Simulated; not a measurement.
# Free energy of SrCl₂ against volume

SrCl₂ (space group Fm3̄m, No. 225). Phonons at six volumes (PBE) give the vibrational free energy that is added to the static energy. Triangles mark the minima; the curves are shifted so that they don't overlap.

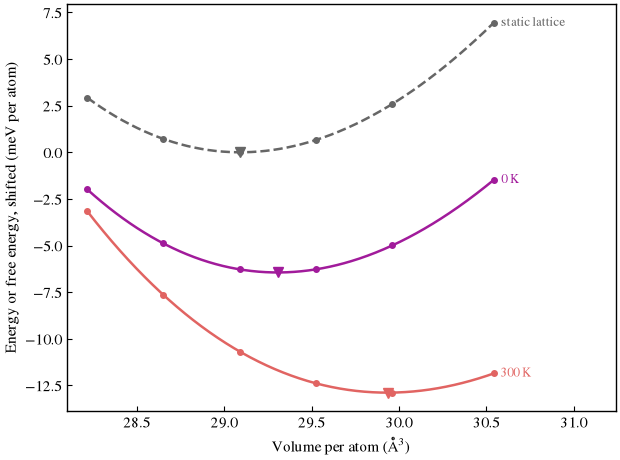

Zero-point vibrations alone move the best volume from 29.09 to 29.31 Å³ per atom, by 0.74 %. At 300 K the minimum lies at 29.94 Å³, 2.1 % above that at 0 K. Where phonons soften on expansion, a larger volume gains entropy, and with temperature that outweighs the elastic cost.

Values given without a source come from calculations.

The run (DFPT phonons, PBE, SrCl2, 3 atoms, k-mesh 6×6×6, cutoff 420 eV, q-mesh 2×2×2) took 20 s on 4 threads of Arm Neoverse V1, shared host.
